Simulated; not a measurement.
Consider EuSi2Pd2, space group I4/mmm.

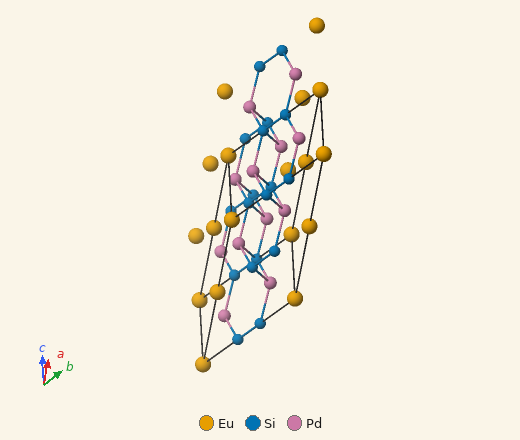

The structure (europium orange, silicon blue, palladium pink). 1×1×2 cells are drawn. Some periodic images of atoms are drawn too.

```xyz
10
Lattice="-4.2368 4.2368 9.9528 0.0000 0.0000 9.9528 0.0000 4.2368 0.0000" Properties=species:S:1:pos:R:3 pbc="T T T"
Eu    0.0000    0.0000    0.0000
Eu   -2.1184    2.1184    4.9764
Si    0.0000    0.0000    6.1861
Si   -2.1184    2.1184   11.1625
Si    0.0000    0.0000    3.7666
Si   -2.1184    2.1184    8.7430
Pd   -2.1184    4.2368   12.4409
Pd    0.0000    2.1184    7.4646
Pd    0.0000    2.1184    2.4882
Pd   -2.1184    4.2368    7.4646
```

Level of theory: PBEsol with U = 6 eV on Eu f; plane-wave spin-polarised DFT, collinear, default PAW files, self-consistent single point. Run with cutoff 420 eV, 7×14×14 k-mesh, Fermi-Dirac occupations, smearing width 0.1 eV, search for lower states off, initial order antiferro q=(1/2,1/2,1/2) +-, supercell matrix ([2, 0, 0], [1, 1, 0], [1, 0, 1]), start orbitals atoms, PAW set soft 2, starting moments 7 -7 0 0 0 0 0 0 0 0 μB. Functional: PBEsol with U = 6 eV on Eu f. The cell is a computed entry of a database, at its computed volume; whether it is the phase that this substance takes at low temperature was not checked, so the results belong to this structure alone. The program's own search for lower states was off in the run that this rests on. The 4f shell is half filled, so it carries no orbital moment to first order.

**Question.** What does the calculation give for the site moment?

By Hund's rule a half-filled 4f shell holds seven parallel spins, so Eu carries about 7 μB. Opposed moments of equal size cancel, so the cell has no net moment. Symmetry leaves 3 kinds of site among the 10 atoms, and equivalent atoms carry values of equal size. Of the site moment by atom, the largest in size is 6.88 μB, on Eu1.

Site moment by atom:

```csv
atom,site moment (μB)
Eu1,6.88
Eu2,-6.88
Si3,0.00
Si4,0.00
Si5,0.00
Si6,0.00
Pd7,0.00
Pd8,0.00
Pd9,0.00
Pd10,0.00
```

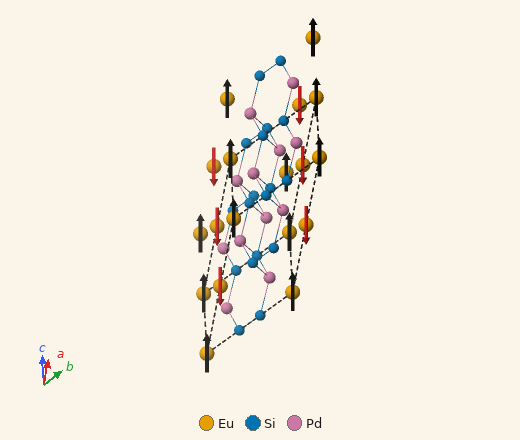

Site moment as arrows, the longest 6.88 μB. Up and down stand for the sign. Arrows give size and sign along the axis of quantisation, drawn up and down the page. The two directions have two colours. 1×1×2 cells are drawn.

Cost of the run (SCF, PBEsol+U, spin-polarised, EuSi2Pd2, 10 atoms, k-mesh 7×14×14, cutoff 420 eV): 63 s of wall time on 4 threads of Arm Neoverse V2, shared host.

[Logs and program files are shortened in this print: banners, set-up blocks, solver, clock and traceback lines can be left out without a mark of their own.]

[Logs are printed without paths, hosts, clocks, repeated set-up lines and the standing remarks that a program may print on its own settings, such as how far it seeks lower states.]

[Hosts, paths, dates, database ids (printed as entryN), source tags and the programs' standing remarks are cut or masked in the printed files.]

[Where a cell is said to come from a database of computed structures, the database is the Materials Project.]
